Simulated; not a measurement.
## WSe2 (layers cut from the bulk crystal): the gap up the ladder of methods

What gap does each level of theory give for WSe2 (layers cut from the bulk crystal), and in what time?

Main program and level: unnamed code; density functionals, hybrids and G0W0, plane waves, PAW.

**1. Set-up**

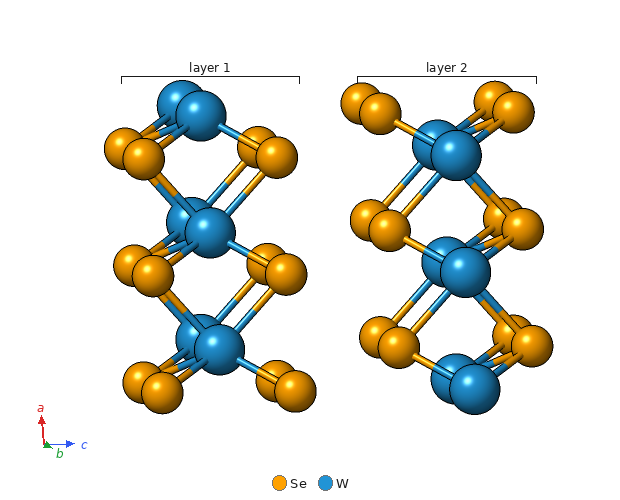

The starting structure, seen from the side, with the c axis across the page (selenium orange, tungsten blue). 3×2×1 cells are drawn.

The cell holds 6 atoms: 4 Se and 2 W. Its edges and angles: a = 3.236 Å, b = 3.236 Å, c = 42.300 Å, α = 90.0°, β = 90.0°, γ = 120.0°. It derives from WSe2. Regions: layer 1, 3 atoms (2 Se and 1 W); layer 2, 3 atoms (2 Se and 1 W). Vacuum lies along c.

The structure was relaxed with PBEsol-D3(BJ). At the settings of the band run the largest force is still 0.10 eV/Å. The runs that relaxed it are not among those shown. Spin-orbit coupling is left out unless a step names it. The Coulomb interaction is cut off across the vacuum.

The logs state that the PAW files were generated under PBE.

**2. PBEsol on the 6×6×1 mesh**

Levels along a band path and on the mesh show where this functional puts the band edges.

This step: DFT, PBEsol, plane waves, PAW; PAW set soft_1.

input.yaml

```yaml
crystal:
  lattice:
    - [3.2356349144, 0.0, 0.0]
    - [-1.6178174572, 2.8021420333, 0.0]
    - [0.0, 0.0, 42.3]
  atoms:
    - { symbol: Se, position: [0.3333333333, 0.6666666667, 0.3868597119] }
    - { symbol: W, position: [0.6666666667, 0.3333333333, 0.4265890927] }
    - { symbol: Se, position: [0.3333333333, 0.6666666667, 0.4663329842] }
    - { symbol: Se, position: [0.6666666667, 0.3333333333, 0.5336670158] }
    - { symbol: W, position: [0.3333333333, 0.6666666667, 0.5734109073] }
    - { symbol: Se, position: [0.6666666667, 0.3333333333, 0.6131402881] }
  periodic: [true, true, false]
kpoints:
  mp_grid: { grid: [6, 6, 1] }
  band_path:
    path:
      - [0, 0, 0]
      - [0.5, 0, 0]
      - [0.3333333333333, 0.3333333333333, 0]
      - [0, 0, 0]
    npoints: 10
hamiltonian:
  xc: pbesol
  pseudopotentials: { kind: paw, paw: { folder: soft_1 }, xc_functional: pbe }
scf:
  occupations: { method: fermi_dirac, width: 0.02 }
  n_extra_bands: 6
output:
  eigenvalues: true
  forces: true
  stress: true
  write_density: true
  write_potential: true
  elf: true
  volumetric_format: npy
```

Run with:

```
> dft run input.yaml --threads 2 --pin off --max-ram 92160MiB --backend cuda --events-out ev --progress --plain --runs-dir out --devices 1 --max-vram 13GiB
```

Numbers of over 12 decimals in the logs are rounded to 6 here.

The log of the run:

```text
scf.n_extra_bands = 6 over 46 filled bands (N_el = 92.0): the run solves 52 bands
GPUs: using 1 of 1 available (devices: 1).
Engine: dft, x86_64-unknown-linux-gnu
Pseudopotentials: kind: paw
Pseudopotential: Se, paw, valence charge 16, recommended cutoff 420 eV (normal), soft_1/Se.paw
Pseudopotential: W, paw, valence charge 14, recommended cutoff 420 eV (normal), soft_1/W.paw
Functional definition: PBEsol
  exchange = pbesol_x
  correlation = pbesol_c
device memory: the entry about to start is reckoned to put 4.1 GiB on a device that reports 55.5 GiB free (of which the cap on the GPU budget leaves the run 13.0 GiB)
GPU FFT provider: cuFFT
GPU libraries: cuBLAS 13.8.2, cuFFT 12.4.0, cuSOLVER 12.3.4
Crystal: 6 atoms, lattice volume = 383.522 Å³
Basis set: ecut = 420 eV, 7641 PW (Γ), exchange–correlation on 48×48×576 points (8 copies of the dense FFT grid, shifted against one another)
Bands: 52, of which v1, the nominal top of the filled ones, is band 46 counted from 1 (45 counted from 0)
Symmetry: 12 space group operations
Space group: P-3m1 (ITA 164), of the structure as read, at distance tolerance 7.3e-5 Å
k-points: 7 of 36
Non-local potential: Se, projectors of the file, l = 0: 2, l = 1: 2, l = 2: 3, l = 3: 1
Non-local potential: W, projectors of the file, l = 0: 3, l = 1: 2, l = 2: 2, l = 3: 1
PAW form: soft (Blöchl's): semilocal exchange-correlation on the pseudo side does not see the compensation charge
PAW frozen core: Se, regenerated for the run's functional, and the local potential with it (the file was generated under x = pbe(κ = 0.804, μ = 0.219515), c = pbe(β = 0.066725))
PAW frozen core: W, regenerated for the run's functional, and the local potential with it (the file was generated under x = pbe(κ = 0.804, μ = 0.219515), c = pbe(β = 0.066725))
PAW one-centre angular grid: Se, 590 points (default); XC on 64 Gauss nodes
PAW one-centre angular grid: W, 590 points (default); XC on 64 Gauss nodes
Initial density: superposition of atomic densities (neutral atoms: chi_scale 0, normalization atom)
Initial wavefunctions: pseudopotential atomic-orbital guess
GPU buffer pool allocated for 165888 grid points (all kernels)
GPU transforms: local potential and band sums: pruned to the plane-wave sphere, on 24×24×288
Functional: x = pbesol(κ = 0.804, μ = 0.123457), c = pbesol(β = 0.046)
iter 1 solved again at ethr=2.79e-3 eV; its pass at ethr=3.10e-3 eV (dr2=2.56e0 eV) is discarded
SCF iter   1: F=—  HF=-42216.212078 eV  |F-HF|=—  |Δ(HF+E_count)|=         —  Δρ=1.90e-2  dr2=2.52e0  ethr=2.79e-3  ⟨swp⟩=1.9  Hψ=2577  notcnv=0
preconditioner: auto → Resta (q_TF=auto, 2.151 Å⁻¹)  ε∞=2.9  [insulator: Δε(μ)=1.182 eV  Ē_g=8.261 eV  σ=0.020 eV  W_gap=1.00  n_scr=28 (ndim 8)  ℏωp=11.4 eV  f_vac=0.688  D(μ)=0.00/eV (n_scr^D=0)  ε∞_Penn≈2.9  vacuum switching on, ρ_ref=4.9e-3 e/Å³]
SCF iter   2: F=—  HF=-42215.620094 eV  |F-HF|=—  |Δ(HF+E_count)|=   5.92e-1  Δρ=1.07e-2  dr2=4.13e-1  ethr=2.74e-3  ⟨swp⟩=3.3  Hψ=640  notcnv=0
SCF iter   3: F=—  HF=-42215.555371 eV  |F-HF|=—  |Δ(HF+E_count)|=   6.47e-2  Δρ=5.41e-3  dr2=4.26e-1  ethr=4.49e-4  ⟨swp⟩=4.0  Hψ=803  notcnv=0  defer=8
SCF iter   4: F=—  HF=-42215.494706 eV  |F-HF|=—  |Δ(HF+E_count)|=   6.07e-2  Δρ=1.55e-3  dr2=1.33e-2  ethr=4.49e-4  ⟨swp⟩=3.1  Hψ=506  notcnv=0  defer=8
SCF iter   5: F=—  HF=-42215.498179 eV  |F-HF|=—  |Δ(HF+E_count)|=   3.47e-3  Δρ=8.22e-4  dr2=2.69e-2  ethr=1.45e-5  ⟨swp⟩=4.3  Hψ=883  notcnv=0  defer=8
SCF iter   6: F=—  HF=-42215.496183 eV  |F-HF|=—  |Δ(HF+E_count)|=   2.00e-3  Δρ=2.58e-4  dr2=2.78e-4  ethr=1.45e-5  ⟨swp⟩=3.3  Hψ=541  notcnv=0  defer=8
SCF iter   7: F=—  HF=-42215.496210 eV  |F-HF|=—  |Δ(HF+E_count)|=   2.69e-5  Δρ=9.43e-5  dr2=9.26e-5  ethr=3.02e-7  ⟨swp⟩=3.6  Hψ=860  notcnv=0  defer=8
SCF iter   8: F=—  HF=-42215.496752 eV  |F-HF|=—  |Δ(HF+E_count)|=   5.43e-4  Δρ=2.50e-5  dr2=4.65e-6  ethr=1.01e-7  ⟨swp⟩=2.9  Hψ=667  notcnv=0  defer=8
SCF iter   9: F=—  HF=-42215.496753 eV  |F-HF|=—  |Δ(HF+E_count)|=   3.55e-7  Δρ=1.19e-5  dr2=7.47e-7  ethr=5.05e-9  ⟨swp⟩=3.6  Hψ=742  notcnv=0  defer=8
SCF iter  10: F=-42215.496753 eV  HF=-42215.496753 eV  |F-HF|=2.99e-8  |Δ(HF+E_count)|=   1.89e-7  Δρ=2.55e-6  dr2=7.62e-8  ethr=1.09e-10  ⟨swp⟩=23.0  Hψ=4349  notcnv=0
SCF 1 converged in 10 iterations: F = -42215.496753 eV  dr2 = 7.62e-8
[...]
device memory: the entry about to start is reckoned to put 2.9 GiB on a device that reports 56.4 GiB free (of which the cap on the GPU budget leaves the run 13.0 GiB)
NSCF: frozen V_eff on 31 k-points
WARN: The input density's exchange-correlation potential varies sharply where the density is thin. Do not read a vacuum level from v_tot or v_xc, or from such a field of the output density. On a cell that repeats whose density bears no net charge and no dipole along the vacuum's axis use v_es (v_loc + v_h of the components); under efield.dipole_correction with no amplitude use v_es + v_field, which holds any external [...]
SCF converged after 10 iterations
Free energy (F): -42215.496753 eV
Harris-Foulkes:  -42215.496753 eV  (|F-HF|=2.99e-8)
Internal energy: -42215.496753 eV  (E = F + TS)
E sigma→0 (E₀):  -42215.496753 eV
Fermi energy:    -4.312453 eV
--- Per-component energies (eV) ---
  E_band       = -3318.909125
  E_kinetic    = 1294.284618
  E_local      = -570075.766193  (includes V_loc(G=0)·N_el)
  E_nonlocal   = -1455.894811
  E_hartree    = 284415.679164
  E_xc         = -873.557705
  E_vxc        = -828.192572  (∫ρ·V_xc dr)
  E_paw        = -25247.276366  (= ΣΔE_a)
  E_vpaw       = -1084.661042  (= ΣTr[D̂ρ^β])
  E_aug_tail   = -0.001161  (compensation charges beyond the density's cutoff)
  E_ewald      = 269722.558177
  E_core_change = 4.477523  (= ΣΔE_core)
  E_smearing   = -0.000000  (= −TS)
  E_closure    = 0.000000  (closes the sum)
  Σ components = -42215.496753   (vs F -42215.496753, Δ=0.00e0)
--- Forces (eV/Å), atoms counted from 1 ---
  atom   1  Se     0.00000000     0.00000000    -0.09523706
  atom   2  W      0.00000000    -0.00000000    -0.09939931
  atom   3  Se    -0.00000000     0.00000000    -0.03545886
  atom   4  Se    -0.00000000    -0.00000000     0.03545886
  atom   5  W      0.00000000     0.00000000     0.09939931
  atom   6  Se    -0.00000000    -0.00000000     0.09523706
  max |Σ_I F_I| component: 1.50e-17 eV/Å
--- 2D stress c σ (N/m, compression-positive) ---
        4.130194       0.000000       0.000000
        0.000000       4.130194       0.000000
        0.000000       0.000000       0.000000
  P = ½ c Tr σ = 4.1302 N/m
--- Band table (eV; the first three rows and the last of 7) ---
  k-point 0: bands = [... 42 lower, -6.1883, -6.1883, -5.8266, -4.8569, -2.0388, -2.0388, -1.9512, -1.9512, ... 2 higher]
  k-point 1: bands = [... 42 lower, -6.5678, -6.2474, -5.8749, -5.5273, -3.0231, -2.7233, -2.4652, -2.4154, ... 2 higher]
  k-point 2: bands = [... 42 lower, -6.5323, -6.3368, -6.2626, -6.1231, -3.1172, -2.7351, -2.6855, -2.5799, ... 2 higher]
  k-point 6: bands = [... 42 lower, -7.4969, -7.4969, -5.2435, -5.0285, -3.2764, -3.2764, -2.8378, -1.9787, ... 2 higher]
```

Wall time 6.6 s (1 × NVIDIA H100 80GB HBM3 (shared by 6 runs) with 2 threads of AMD EPYC 7R13 (Zen 3), shared host); peak memory 1.1 GiB; 5.8 s of CPU time.

This step gave:

```yaml
filled_bands: 46
gap: 1.125 eV
valence_top_at: Γ
conduction_bottom_at: k = (0.167, 0.167, 0.000)
least_direct_gap: 1.752 eV
cell_height: 42.3 Å
thickness_between_outer_atoms: 9.572 Å
ionisation_potential_top_face: 4.857 eV
electron_affinity_top_face: 3.732 eV
```

Over mesh and path the gap is 1.125 eV, from k = Γ to k = (0.167, 0.167, 0.000). The least direct gap found is 1.752 eV, at k = (0.333, 0.333, 0.000). The program's warnings for this run: xc potential rough in thin density.

**3. PBEsol+SOC on the 6×6×1 mesh**

This run has two-component orbitals with spin-orbit coupling.

This step: DFT, PBEsol with spin-orbit coupling, plane waves, PAW; PAW set soft_1.

Edit input.yaml of step 2 so:

```diff
@@ -17,13 +17,16 @@
     path:
-      - [0, 0, 0]
-      - [0.5, 0, 0]
-      - [0.3333333333333, 0.3333333333333, 0]
-      - [0, 0, 0]
-    npoints: 10
+      - [0.0, 0.0, 0.0]
+      - [0.5, 0.0, 0.0]
+      - [0.3333333333, 0.3333333333, 0.0]
+      - [0.1666666667, 0.1666666667, 0.0]
+    npoints: 1
 hamiltonian:
   xc: pbesol
-  pseudopotentials: { kind: paw, paw: { folder: soft_1 }, xc_functional: pbe }
+  pseudopotentials: { kind: paw_fr, paw: { folder: soft_1 }, xc_functional: pbe }
 scf:
   occupations: { method: fermi_dirac, width: 0.02 }
-  n_extra_bands: 6
+  n_extra_bands: 12
+magnetization:
+  noncollinear: true
+  spin_orbit: true
 output:
@@ -32,5 +35 @@
   stress: true
-  write_density: true
-  write_potential: true
-  elf: true
-  volumetric_format: npy
```

The log of the run:

```text
[...]
GPUs: using 1 of 1 available (devices: 1).
[...]
non-collinear run that drives no moment, with spin-orbit: no starting moment large enough to seed its density (crystal.atoms[].spin), no starting occupations that ask for one, no magnetisation constraint and no magnetic field, so the semilocal B_xc is pinned to zero
[...]
GPU FFT provider: cuFFT
GPU libraries: cuBLAS 13.8.2, cuFFT 12.4.0, cuSOLVER 12.3.4
Crystal: 6 atoms, lattice volume = 383.522 Å³
Basis set: ecut = 420 eV, 7641 PW (Γ), exchange–correlation on 48×48×576 points (8 copies of the dense FFT grid, shifted against one another)
Bands: 104, of which v1, the nominal top of the filled ones, is band 92 counted from 1 (91 counted from 0)
Symmetry: 12 space group operations + 12 with time reversal
[...]
k-points: 7 of 36
[...]
atom   2  W      0.00000000    -0.00000000    -0.10050130
  atom   3  Se     0.00000000     0.00000000    -0.02185087
  atom   4  Se     0.00000000    -0.00000000     0.02185087
  atom   5  W      0.00000000     0.00000000     0.10050130
  atom   6  Se    -0.00000000    -0.00000000     0.10540238
  max |Σ_I F_I| component: 1.39e-17 eV/Å
--- 2D stress c σ (N/m, compression-positive) ---
        4.096726       0.000000       0.000000
        0.000000       4.096726       0.000000
        0.000000       0.000000       0.000000
  P = ½ c Tr σ = 4.0967 N/m
--- Band table (eV; the first three rows and the last of 7) ---
  k-point 0: bands = [... 88 lower, -5.7018, -5.7018, -4.7969, -4.7969, -2.1872, -2.1872, -2.1186, -2.1186, ... 8 higher]
  k-point 1: bands = [... 88 lower, -5.8114, -5.8114, -5.4808, -5.4808, -3.0216, -3.0216, -2.7315, -2.7315, ... 8 higher]
  k-point 2: bands = [... 88 lower, -6.1537, -6.1537, -6.0299, -6.0299, -3.1433, -3.1433, -2.7980, -2.7980, ... 8 higher]
  k-point 6: bands = [... 88 lower, -5.3630, -5.3630, -4.8782, -4.8782, -3.3558, -3.3558, -3.2772, -3.2772, ... 8 higher]
[key lines of the parts left out:]
SCF converged after 11 iterations
Magnetization: |M| = 0.0000 μB,  M = (+0.0000, +0.0000, +0.0000) μB
Free energy (F): -42264.387894 eV
Fermi energy:    -4.284570 eV
```

Run time: 13 s. Hardware: 1 × NVIDIA H100 80GB HBM3 (shared by 6 runs) with 2 threads; peak memory 1.2 GiB; 12 s of CPU time.

This step gave:

```yaml
gap: 1.060 eV
valence_top_at: Γ
conduction_bottom_at: k = (0.167, 0.167, 0.000)
least_direct_gap: 1.522 eV
cell_height: 42.3 Å
thickness_between_outer_atoms: 9.572 Å
ionisation_potential_top_face: 4.797 eV
electron_affinity_top_face: 3.737 eV
```

Over mesh and listed points the gap is 1.060 eV, from k = Γ to k = (0.167, 0.167, 0.000). The least direct gap found is 1.522 eV, at k = (0.333, 0.333, 0.000). PBEsol+SOC against PBEsol: 1.060 − 1.125 = −0.065 eV, with the same mesh, set of files (read in its fully relativistic form for the spin-orbit run) and cutoff, and both edges at the same k points. The spin-orbit run sees mesh and listed points alone, so its gap is an upper bound: the coupling can move an edge off these points, and the change over the zone, its sign included where it is small, is not known.

**4. HSE06 on the 6×6×1 mesh**

HSE06 mixes in a quarter of exact exchange at short range.

This step: DFT, HSE06, plane waves, PAW; PAW set soft_1.

input.yaml, the sections that differ from step 3:

```yaml
hamiltonian:
  xc: hse06
  pseudopotentials: { kind: paw, paw: { folder: soft_1 } }
scf:
  occupations: { method: fixed }
  n_extra_bands: 6
output:
  eigenvalues: true
  write_density: true
  write_potential: true
  elf: true
  volumetric_format: npy
# crystal, kpoints: as in step 3
# magnetization: removed
```

The log of the run:

```text
[...]
GPUs: using 1 of 1 available (devices: 1).
[...]
davidson cushion auto → on  (no smearing: the cushion is to keep the highest requested band from converging to the state above it; pin scf.eigensolver.cushion to override)
[...]
GPU FFT provider: cuFFT
GPU libraries: cuBLAS 13.8.2, cuFFT 12.4.0, cuSOLVER 12.3.4
Crystal: 6 atoms, lattice volume = 383.522 Å³
Basis set: ecut = 420 eV, 7641 PW (Γ)
[...]
k-point 0: bands = [... 42 lower, -6.6626, -6.6626, -6.2275, -5.1734, -1.7073, -1.7073, -1.5991, -1.5991, ... 2 higher]
  k-point 1: bands = [... 42 lower, -7.1364, -6.8030, -6.3051, -5.9146, -2.7464, -2.4324, -2.1396, -2.0947, ... 2 higher]
  k-point 2: bands = [... 42 lower, -7.0433, -6.8420, -6.8219, -6.6695, -2.8456, -2.4548, -2.3869, -2.2867, ... 2 higher]
  k-point 6: bands = [... 42 lower, -8.1996, -8.1996, -5.5639, -5.3366, -3.0840, -3.0840, -2.4992, -1.5704, ... 2 higher]
  the weakly bound empty levels are not read free of the cell's end (exact_exchange)
[key lines of the parts left out:]
Free energy (F): -42659.192212 eV
Fermi energy:    -5.173404 eV
```

Wall time 35 s (1 × NVIDIA H100 80GB HBM3 (shared by 6 runs) with 2 threads); peak memory 1.7 GiB.

This step gave:

* gap: 1.648 eV
* valence top at: Γ
* conduction bottom at: k = (0.167, 0.167, 0.000)
* least direct gap: 2.253 eV
* ionisation potential (top face): 5.173 eV
* electron affinity (top face): 3.525 eV
* exact-exchange fraction: 0.25

Over mesh and listed points the gap is 1.648 eV, from k = Γ to k = (0.167, 0.167, 0.000). The least direct gap found is 2.253 eV, at k = (0.333, 0.333, 0.000). HSE06 against PBEsol: 1.648 − 1.125 = +0.523 eV, with the same mesh, files and cutoff, and both edges at the same k points. The program's warnings for this run: xc potential rough in thin density.

(Continued in part 2 of 2.)

[Paths, hosts, dates, memory and timing lines, banners, echoed tables and standing remarks are left out of the program output.]

[Logs are printed without paths, hosts, clocks, repeated set-up lines and the standing remarks that a program may print on its own settings, such as how far it seeks lower states.]

[Runs of the session that timed out or met a known fault of the program may be left out.]

[Cells called generated may have been cut or substituted from an entry of the Crystallography Open Database or the Materials Project.]

[Hosts, paths, dates, database ids (printed as entryN), source tags and the programs' standing remarks are cut or masked in the printed files.]
